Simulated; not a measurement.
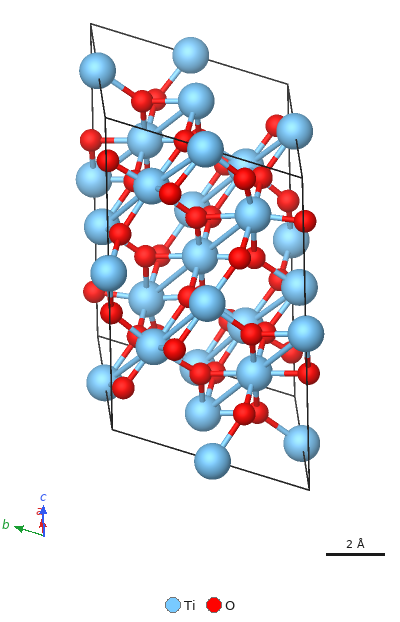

The input geometry (ball-and-stick view of the cell of the calculation, seen at an oblique angle). An atom can appear more than once, as a periodic image.

Run report: Ti₁₅O₃₂, single-point calculation (part 1 of 3)

System: Ti₁₅O₃₂ (defect cell, 47 atoms in the cell).
Method: DFT PBE, scalar-relativistic, plane waves, PAW, spin-polarised.

The structure derives from an entry of the Crystallography Open Database.

Log
```
Engine: dft, x86_64-unknown-linux-gnu
Pseudopotentials: kind: paw
Pseudopotential: Ti, paw, valence charge 12, recommended cutoff 420 eV (normal), Ti.paw
Pseudopotential: O, paw, valence charge 6, recommended cutoff 420 eV (normal), O.paw
Functional definition: PBE
  parameter kappa = 0.804
  parameter beta = 0.06672455060314922
  exchange = pbe_x(kappa = kappa, mu = beta*pi^2/3)
  correlation = pbe_c(beta = beta)
Crystal: 47 atoms, lattice volume = 498.932 Å³
Basis set: ecut = 420 eV, 9765 PW (Γ), exchange–correlation on 96×96×150 points (8 copies of the dense FFT grid, shifted against one another)
Bands: 235, of which v1, the nominal top of the filled ones, is band 186 counted from 1 (185 counted from 0)
Symmetry: 1 space group operations
Space group: P1 (ITA 1), of the structure as read, at distance tolerance 7.9e-5 Å
Magnetic group: BNS 1.1 (UNI 1), of the structure as read, at distance tolerance 7.9e-5 Å
k-points: 4
Non-local potential: Ti, projectors of the file, l = 0: 3, l = 1: 2, l = 2: 3, l = 3: 1
Non-local potential: O, projectors of the file, l = 0: 2, l = 1: 2, l = 2: 1
PAW form: soft (Blöchl's): semilocal exchange-correlation on the pseudo side does not see the compensation charge
PAW one-centre angular grid: Ti, 590 points (default); XC on 64 Gauss nodes
PAW one-centre angular grid: O, 110 points (default); XC on 64 Gauss nodes
Initial density: superposition of atomic densities (chi_scale 0.1, normalization cell, long waves kept (reshape's long-wave potential 0.26 eV rms))
Starting moments: Σ|m| = 3.35 μB on 29 of 47 sites
Initial wavefunctions: pseudopotential atomic-orbital guess
Functional: x = pbe(κ = 0.804, μ = 0.2195149727645171), c = pbe(β = 0.06672455060314922)
SCF iter   1: F=—  HF=-55661.142141 eV  |F-HF|=—  |Δ(HF+E_count)|=         —  Δρ=5.01e-2 (↑4.14e-2 ↓5.01e-2)  dr2=5.62e1  dr2_m=2.46e-1  M=3.237 μB ∫|m|=4.354 μB  β_m=0.30  ethr=3.10e-3  ⟨swp⟩=4.5  Hψ=7032  notcnv=0  defer=19
Mixer restart at iter 1: flushing history
preconditioner: auto → Kerker (q_TF=auto, 2.598 Å⁻¹)  [metal: Δε(μ)=0.062 eV  Ē_g=8.879 eV  σ=0.050 eV  W_gap=0.47  n_scr=140 (ndim 8)  ℏωp=26.4 eV  f_vac=0.003  D(μ)=11.28/eV (n_scr^D=74)]
spin=Collinear: Kerker preconditioning applied to the charge; magnetization (m = ρ↑ − ρ↓) channel mixes plain (no charge-response kernel on spin).
SCF iter   2: F=—  HF=-55658.402553 eV  |F-HF|=—  |Δ(HF+E_count)|=    2.74e0  Δρ=2.60e-2 (↑2.22e-2 ↓2.60e-2)  dr2=1.62e1  dr2_m=1.67e-1  M=3.342 μB ∫|m|=4.359 μB  β_m=0.37  ethr=3.10e-3  ⟨swp⟩=3.0  Hψ=3702  notcnv=0  defer=330
preconditioner: auto → Resta (q_TF=auto, 2.598 Å⁻¹)  ε∞=9.0  [insulator: Δε(μ)=0.072 eV  Ē_g=9.337 eV  σ=0.050 eV  W_gap=0.51  n_scr=140 (ndim 8)  ℏωp=26.4 eV  f_vac=0.002  D(μ)=9.81/eV (n_scr^D=60)  ε∞_Penn≈9.0]
spin=Collinear: Resta preconditioning applied to the charge; magnetization (m = ρ↑ − ρ↓) channel mixes plain (no charge-response kernel on spin).
SCF iter   3: F=—  HF=-55685.278548 eV  |F-HF|=—  |Δ(HF+E_count)|=    2.69e1  Δρ=1.74e-2 (↑1.74e-2 ↓1.70e-2)  dr2=6.89e0  dr2_m=5.94e-2  M=3.440 μB ∫|m|=4.394 μB  β_m=0.69  ethr=3.10e-3  ⟨swp⟩=2.8  Hψ=2767  notcnv=0  defer=329
SCF iter   4: F=—  HF=-55702.738579 eV  |F-HF|=—  |Δ(HF+E_count)|=    1.75e1  Δρ=1.02e-2 (↑1.02e-2 ↓9.79e-3)  dr2=2.36e0  dr2_m=2.10e-2  M=3.485 μB ∫|m|=4.448 μB  β_m=0.67  ethr=1.85e-3  ⟨swp⟩=2.0  Hψ=2992  notcnv=0  defer=325
SCF iter   5: F=—  HF=-55703.822993 eV  |F-HF|=—  |Δ(HF+E_count)|=    1.08e0  Δρ=4.65e-3 (↑3.46e-3 ↓4.65e-3)  dr2=3.32e-1  dr2_m=8.88e-3  M=3.472 μB ∫|m|=4.460 μB  β_m=0.71  ethr=6.35e-4  ⟨swp⟩=2.0  Hψ=2876  notcnv=0  defer=330
SCF iter   6: F=—  HF=-55703.865327 eV  |F-HF|=—  |Δ(HF+E_count)|=   4.23e-2  Δρ=2.57e-3 (↑2.39e-3 ↓2.57e-3)  dr2=1.09e-1  dr2_m=7.21e-4  M=3.495 μB ∫|m|=4.509 μB  β_m=0.63  ethr=8.92e-5  ⟨swp⟩=2.0  Hψ=2934  notcnv=0  defer=330
SCF iter   7: F=—  HF=-55703.853911 eV  |F-HF|=—  |Δ(HF+E_count)|=   1.14e-2  Δρ=9.17e-4 (↑8.41e-4 ↓9.17e-4)  dr2=1.54e-2  dr2_m=2.46e-4  M=3.492 μB ∫|m|=4.516 μB  β_m=0.68  ethr=2.93e-5  ⟨swp⟩=2.0  Hψ=2901  notcnv=0  defer=330
SCF iter   8: F=—  HF=-55703.865934 eV  |F-HF|=—  |Δ(HF+E_count)|=   1.20e-2  Δρ=5.59e-4 (↑4.62e-4 ↓5.59e-4)  dr2=6.19e-3  dr2_m=1.48e-4  M=3.492 μB ∫|m|=4.521 μB  β_m=0.84  ethr=4.13e-6  ⟨swp⟩=2.0  Hψ=2455  notcnv=0  defer=330
SCF iter   9: F=—  HF=-55703.868834 eV  |F-HF|=—  |Δ(HF+E_count)|=   2.90e-3  Δρ=3.46e-4 (↑3.20e-4 ↓3.46e-4)  dr2=2.73e-3  dr2_m=1.94e-5  M=3.493 μB ∫|m|=4.523 μB  β_m=0.80  ethr=1.66e-6  ⟨swp⟩=2.0  Hψ=2690  notcnv=0  defer=330
SCF iter  10: F=—  HF=-55703.869219 eV  |F-HF|=—  |Δ(HF+E_count)|=   3.86e-4  Δρ=1.94e-4 (↑1.24e-4 ↓1.94e-4)  dr2=4.96e-4  dr2_m=2.44e-5  M=3.492 μB ∫|m|=4.521 μB  β_m=0.80  ethr=7.33e-7  ⟨swp⟩=2.0  Hψ=2790  notcnv=0  defer=330
SCF iter  11: F=—  HF=-55703.869364 eV  |F-HF|=—  |Δ(HF+E_count)|=   1.45e-4  Δρ=1.13e-4 (↑8.14e-5 ↓1.13e-4)  dr2=1.40e-4  dr2_m=1.53e-5  M=3.492 μB ∫|m|=4.521 μB  β_m=0.84  ethr=1.33e-7  ⟨swp⟩=2.0  Hψ=2903  notcnv=0  defer=330
SCF iter  12: F=—  HF=-55703.869376 eV  |F-HF|=—  |Δ(HF+E_count)|=   1.21e-5  Δρ=5.49e-5 (↑4.69e-5 ↓5.49e-5)  dr2=5.94e-5  dr2_m=1.49e-6  M=3.492 μB ∫|m|=4.520 μB  β_m=0.78  ethr=3.75e-8  ⟨swp⟩=2.0  Hψ=3072  notcnv=0  defer=330
SCF iter  13: F=—  HF=-55703.869414 eV  |F-HF|=—  |Δ(HF+E_count)|=   3.79e-5  Δρ=1.84e-5 (↑1.53e-5 ↓1.84e-5)  dr2=6.57e-6  dr2_m=1.45e-7  M=3.492 μB ∫|m|=4.520 μB  β_m=0.76  ethr=1.60e-8  ⟨swp⟩=2.0  Hψ=3079  notcnv=0  defer=330
SCF iter  14: F=—  HF=-55703.869416 eV  |F-HF|=—  |Δ(HF+E_count)|=   1.24e-6  Δρ=1.05e-5 (↑8.25e-6 ↓1.05e-5)  dr2=1.91e-6  dr2_m=5.11e-8  M=3.492 μB ∫|m|=4.520 μB  β_m=0.76  ethr=1.77e-9  ⟨swp⟩=2.0  Hψ=2877  notcnv=0  defer=330
SCF iter  15: F=—  HF=-55703.869416 eV  |F-HF|=—  |Δ(HF+E_count)|=   3.65e-7  Δρ=6.83e-6 (↑5.25e-6 ↓6.83e-6)  dr2=7.62e-7  dr2_m=2.05e-8  M=3.492 μB ∫|m|=4.520 μB  β_m=0.71  ethr=5.14e-10  ⟨swp⟩=2.0  Hψ=2871  notcnv=0  defer=330
SCF iter  16: F=—  HF=-55703.869416 eV  |F-HF|=—  |Δ(HF+E_count)|=   3.95e-8  Δρ=3.31e-6 (↑2.20e-6 ↓3.31e-6)  dr2=1.52e-7  dr2_m=9.08e-9  M=3.492 μB ∫|m|=4.520 μB  β_m=0.69  ethr=2.05e-10  ⟨swp⟩=2.0  Hψ=2850  notcnv=0  defer=330
SCF iter  17: F=—  HF=-55703.869416 eV  |F-HF|=—  |Δ(HF+E_count)|=   5.41e-8  Δρ=1.51e-6 (↑1.08e-6 ↓1.51e-6)  dr2=3.20e-8  dr2_m=2.32e-9  M=3.492 μB ∫|m|=4.520 μB  β_m=0.83  ethr=4.09e-11  ⟨swp⟩=2.0  Hψ=2735  notcnv=0  defer=330
SCF iter  18: F=-55703.869416 eV  HF=-55703.869416 eV  |F-HF|=2.15e-8  |Δ(HF+E_count)|=   1.53e-8  Δρ=1.41e-6 (↑9.84e-7 ↓1.41e-6)  dr2=3.15e-8  dr2_m=4.73e-10  M=3.492 μB ∫|m|=4.520 μB  ethr=8.60e-12  ⟨swp⟩=8.0  Hψ=7694  notcnv=0
SCF 1 converged in 18 iterations: F = -55703.869416 eV  dr2 = 3.15e-8
  greatest PAW one-centre occupation: 0.999 electrons in one spin orbital (limit 2), on the Ti atom at site 2 (counted from 0), in its partial waves of l = 0
```

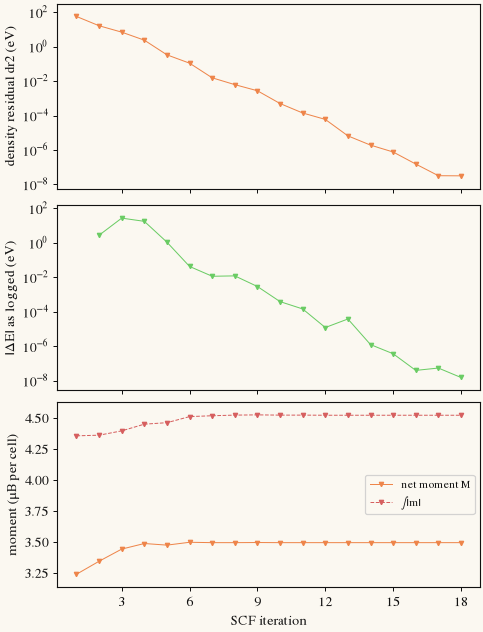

Convergence of the self-consistent field: density residual dr2, size of the energy change and magnetic moment against the SCF iteration. The residual falls at every step. The net moment goes from 3.2 to 3.5 μB per cell.

```
SCF converged after 18 iterations
Magnetization: 3.4920 μB (187.7460 up, 184.2540 down)
Absolute magnetization: 4.5201 μB (∫|ρ↑−ρ↓|, with the PAW one-centre terms)
Spin contamination: 0.0290 ħ² per cell (⟨S²⟩ above its minimum at these occupations)
Per-site moments (μB) at R_I (Å): [(-0.020514663336805662, 0.7471068585118552), (-0.0142613219460304, 0.8011156482417422), (-0.02991643847759492, 0.7911411163721336), (-0.04591942310372656, 0.7481193711655505), (-0.015487441241678803, 0.7983251436988055), (-0.018587253862988144, 0.7995351626210347), (-0.018476167964876552, 0.7991023515959849), (-0.024163354711899322, 0.7554937740742577), (-0.020475704474259174, 0.7451618698361222), (-0.027502723048962636, 0.7886597904256349), (-0.013823851833696596, 0.7841233052662996), (-0.01046637264412577, 0.7365677845672367), (-0.03332073478543857, 0.7835443043726643), (-0.01838909606501107, 0.7953536624324756), (-0.013221006642859759, 0.7364633240487587), (0.058716646556518835, 0.7365677845672367), (0.0455004382916449, 0.7961452275906978), (0.07494232077114936, 0.8014756000107776), (0.13982859680836962, 0.7953536624324756), (0.11194515717853598, 0.7998669154285012), (0.09400168512867683, 0.7992768909045305), (0.1404957163358601, 0.8067965699279593), (0.10684178713210171, 0.7937028567501316), (0.13397923202215908, 0.7451618698361222), (0.177772143505637, 0.8008532548774138), (0.04216157818527004, 0.7983251436988055), (0.09183192140670329, 0.7911312884475273), (0.33130895055450027, 0.7481193711655505), (0.06702897144771691, 0.804566307698759), (0.0684114707294946, 0.8034133140964071), (0.05522002029700358, 0.8024064270978297), (0.0851369697896607, 0.7946510451961868), (0.09666041085286065, 0.8011698667554877), (0.1439028978665805, 0.7995654091174305), (0.07086781681372202, 0.7985285910636676), (0.1329208445041329, 0.8037216980304317), (0.10741462787079334, 0.8002069482120846), (0.07801001792148574, 0.8029986910278968), (0.0624137548741734, 0.7364633240487587), (0.10827070769603443, 0.7471068585118552), (0.15587101333800396, 0.7911411163721336), (0.047959908571821065, 0.8000358525217243), (0.12138110763461835, 0.7886597904256349), (0.358911292042851, 0.7621110974123069), (0.0635508430195651, 0.7995351626210347), (0.06464376596714676, 0.8031459659971419), (0.05254313629520374, 0.7991023515959849)]
Free energy (F): -55703.869416 eV
Harris-Foulkes:  -55703.869416 eV  (|F-HF|=2.15e-8)
Internal energy: -55703.856091 eV  (E = F + TS)
E sigma→0 (E₀):  -55703.862754 eV
Entropy (-TS):   -0.013325 eV (-0.284 meV/atom)
Fermi energy:    7.993075 eV
--- Per-component energies (eV) ---
  E_band       = -3150.167204
  E_kinetic    = 9697.643917
  E_local      = -25131.536518  (includes V_loc(G=0)·N_el)
  E_nonlocal   = 1575.098563
  E_hartree    = 9604.680546
  E_xc         = -3838.011375
  E_vxc        = -4861.582132  (∫ρ·V_xc dr)
  E_paw        = -20730.408169  (= ΣΔE_a)
  E_vpaw       = -3639.233873  (= ΣTr[D̂ρ^β])
  E_aug_tail   = 0.080035  (compensation charges beyond the density's cutoff)
  E_ewald      = -26881.403090
  E_smearing   = -0.013325  (= −TS)
  E_closure    = 0.000000  (closes the sum)
  Σ components = -55703.869416   (vs F -55703.869416, Δ=0.00e0)
--- Forces (eV/Å), atoms counted from 1 ---
  atom   1  Ti    -0.00732337     0.02974997     0.01094965
  atom   2  Ti     0.00474502     0.00103549    -0.00258263
  atom   3  Ti    -0.00347501     0.00997066     0.01138133
  atom   4  Ti     0.03736532    -0.03233197     0.01064237
  atom   5  Ti     0.01164954     0.00403201     0.01375822
  atom   6  Ti    -0.00627587    -0.00168793     0.00016337
  atom   7  Ti     0.00832522     0.01276064    -0.01767091
  atom   8  Ti    -0.01917959     0.01014792    -0.00222783
  atom   9  Ti     0.01352034    -0.03196062    -0.00970145
  atom  10  Ti    -0.00791259    -0.00803346    -0.01520966
  atom  11  Ti    -0.00598632    -0.00574554    -0.00426159
  atom  12  Ti    -0.00730931    -0.01583408    -0.00429644
  atom  13  Ti    -0.00805245     0.00567628     0.00061552
  atom  14  Ti     0.00081234    -0.00099251     0.01130606
  atom  15  Ti     0.00138085     0.00448353     0.00593016
  atom  16  O      0.00612277     0.00507126     0.00396530
  atom  17  O      0.00858822     0.00138785    -0.00156580
  atom  18  O     -0.00895928    -0.00708538     0.00302288
  atom  19  O     -0.01226991    -0.00719553    -0.00481576
  atom  20  O     -0.00115136     0.00357763    -0.00964663
  atom  21  O     -0.00425975     0.01079101     0.00190293
  atom  22  O      0.00335467     0.00108822     0.01322839
  atom  23  O      0.00661703    -0.00261737     0.00161967
  atom  24  O     -0.01299328     0.01497923    -0.01212449
  atom  25  O     -0.00536808     0.00341003     0.00597504
  atom  26  O      0.00045231     0.00076084    -0.00063507
  atom  27  O     -0.00285363     0.00130293     0.00290932
  atom  28  O     -0.00274160     0.00554638    -0.01292062
  atom  29  O      0.00699702    -0.00273488    -0.00539900
  atom  30  O      0.00146468    -0.00391310    -0.00060772
  atom  31  O     -0.00116281    -0.00003264    -0.00307085
  atom  32  O     -0.00068667     0.00390356     0.00162663
  atom  33  O     -0.00545504     0.00510223     0.00350469
  atom  34  O      0.00270279    -0.00460004     0.01195343
  atom  35  O     -0.00014107    -0.01005756     0.00385560
  atom  36  O      0.00998307     0.00007396    -0.00979974
  atom  37  O      0.00368263    -0.00227771    -0.00048002
  atom  38  O     -0.00590354    -0.00303831    -0.00063624
  atom  39  O      0.00565363     0.00159275    -0.00020331
  atom  40  O     -0.00322598     0.00440348    -0.01039404
  atom  41  O      0.00802401    -0.00405716     0.00031230
  atom  42  O     -0.00246920     0.00393290    -0.00895928
  atom  43  O      0.00674540    -0.00994843    -0.00129061
  atom  44  O     -0.00266027     0.00630663     0.01095773
  atom  45  O     -0.00461524     0.00907571     0.00238826
  atom  46  O     -0.00376901    -0.00065801     0.00984423
  atom  47  O     -0.00197377    -0.00533304    -0.00331762
  max |Σ_I F_I| component: 2.79e-5 eV/Å
--- Band table (eV; the first three rows and the last of 8) ---
  k-point 0 ↑: bands = ["-48.5244", "-48.4925", "-48.4895", "-48.4632", "-48.3385", "-48.2888", "-48.2586", "-48.2062", "-48.1767", "-48.1651", "-48.0899", "-48.0274", "-48.0239", "-47.8981", "-47.8478", "-25.0976", "-24.8869", "-24.8705", "-24.8650", "-24.8137", "-24.7936", "-24.7593", "-24.7544", "-24.7510", "-24.7449", "-24.7374", "-24.6867", "-24.6705", "-24.6546", "-24.6306", "-24.5978", "-24.5927", "-24.5804", "-24.5786", "-24.5463", "-24.5322", "-24.5294", "-24.5235", "-24.4894", "-24.4832",
      "-24.4800", "-24.4452", "-24.4322", "-24.4289", "-24.4243", "-24.4074", "-24.3819", "-24.3328", "-24.3122", "-24.3111", "-24.3079", "-24.3063", "-24.2716", "-24.2128", "-24.2052", "-24.1763", "-24.1691", "-24.1516", "-24.1358", "-24.1333", "-9.9110", "-9.2696", "-9.2301", "-9.2255", "-9.1112", "-9.0224", "-8.9420", "-8.8422", "-8.8318", "-8.7988", "-8.7174", "-8.6120", "-8.5846", "-8.5418", "-8.5261", "-8.4896", "-8.4730", "-8.3820", "-8.3245", "-8.2984",
      "-8.2841", "-8.2668", "-8.2219", "-8.1811", "-8.1265", "-8.0426", "-8.0297", "-7.9951", "-7.9368", "-7.7972", "-7.7787", "-7.5552", "2.6170", "2.8039", "3.1367", "3.1606", "3.2610", "3.3919", "3.4196", "3.5295", "3.5471", "3.5776", "3.6582", "3.6660", "3.6872", "3.8092", "3.8443", "3.8636", "3.8836", "3.9229", "4.0278", "4.0683", "4.1007", "4.1406", "4.1626", "4.2520", "4.3217", "4.3601", "4.3848", "4.4153",
      "4.4951", "4.5043", "4.8037", "4.8317", "4.9108", "4.9422", "4.9720", "5.0291", "5.0546", "5.0592", "5.1311", "5.1345", "5.2509", "5.2757", "5.3759", "5.4103", "5.4783", "5.5259", "5.6802", "5.7636", "5.7943", "5.8037", "5.8230", "5.9273", "5.9762", "5.9904", "6.0229", "6.0366", "6.0540", "6.1130", "6.1400", "6.1843", "6.1972", "6.2419", "6.2684", "6.2806", "6.3579", "6.3719", "6.4050", "6.4632",
      "6.5203", "6.5825", "6.6234", "6.7437", "6.8183", "6.8746", "6.9489", "6.9794", "7.0233", "7.0433", "7.0781", "7.1060", "7.1192", "7.2002", "7.2173", "7.2703", "7.2886", "7.3344", "7.3483", "7.3733", "7.3872", "7.4378", "7.6857", "7.7042", "7.7339", "7.8645", "7.8874", "8.2463", "10.2834", "10.4051", "10.4331", "10.4647", "10.6734", "10.7854", "10.8362", "10.8606", "10.8971", "11.0338", "11.0933", "11.1393",
      "11.1799", "11.2100", "11.2806", "11.3208", "11.3586", "11.3863", "11.3910", "11.4269", "11.4813", "11.5271", "11.6190", "11.6514", "11.6947", "11.7294", "11.7546", "11.8650", "11.9501", "11.9639", "11.9894", "12.0208", "12.0846", "12.1884", "12.2056", "12.2510", "12.3121", "12.3279", "12.3695", "12.4695", "12.5166", "12.5761", "12.7025", "12.7322", "13.1447", "13.1972", "13.3501"]
```

The run behind this (47 atoms in its input) took 79 s (wall time) on 4 threads of AMD EPYC 9R45 (Zen 5), with a peak memory of 2.6 GiB. Command: `dft run input.yaml --threads 4 --pin off --max-ram 10240MiB --backend cpu --events-out ev --progress --plain --runs-dir out`. The host was shared with other jobs. The program was a development build.
